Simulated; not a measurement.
# BN: the cost of one run

Computed with an electronic-structure code (DFT PBE, scalar-relativistic, plane waves, PAW, unless a step's input says otherwise).

2 further runs of the same task are left out: 2 set aside as unsound or not needed.

## (1) The system as given

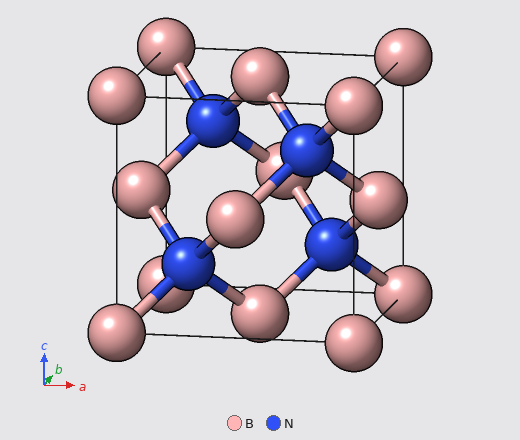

Start, viewed slightly off an axis; boron pink, nitrogen blue. Atoms on the faces are drawn again on the opposite ones. The cell drawn here is the conventional one.

Structure file:

```
CELL_PARAMETERS angstrom
0.00000 1.81234 1.81234
1.81234 0.00000 1.81234
1.81234 1.81234 0.00000
ATOMIC_POSITIONS crystal
B 0.00000 0.00000 0.00000
N 0.75000 0.75000 0.75000
```

It goes back to an entry of the Materials Project.

This cell was relaxed beforehand with the same method: volume 5.95 Å³/atom, gap on the mesh 4.46 eV.

## (2) The cell under 12 GPa

At a set pressure the run lowers the enthalpy E + PV, so the energy alone may rise along the way.

Input file input.yaml:

```yaml
crystal:
  lattice:
    - [0.0, 1.8123386229, 1.8123386229]
    - [1.8123386229, 0.0, 1.8123386229]
    - [1.8123386229, 1.8123386229, 0.0]
  atoms:
    - { symbol: B, position: [0.0, 0.0, 0.0] }
    - { symbol: "N", position: [0.75, 0.75, 0.75] }
basis:
  ecutwfc: 420
kpoints:
  mp_grid: { grid: [12, 12, 12] }
hamiltonian:
  xc: pbe
scf:
  occupations: { method: fixed }
output:
  forces: true
  stress: true
  eigenvalues: true
relax:
  adjacent_minimum: "off"
  f_tol: 0.001
  max_steps: 60
  cell: { stress_tol: 0.02, p_target: 12.0 }
```

Run with:

```bash
$ dft run input.yaml --threads 1 --pin off --max-ram 3072MiB --backend cpu --events-out ev --progress --plain --runs-dir out
```

What time and memory should one allow on 1 thread of Arm Neoverse V1, shared host?

About 8.7 s, with a peak of 0.26 GiB.
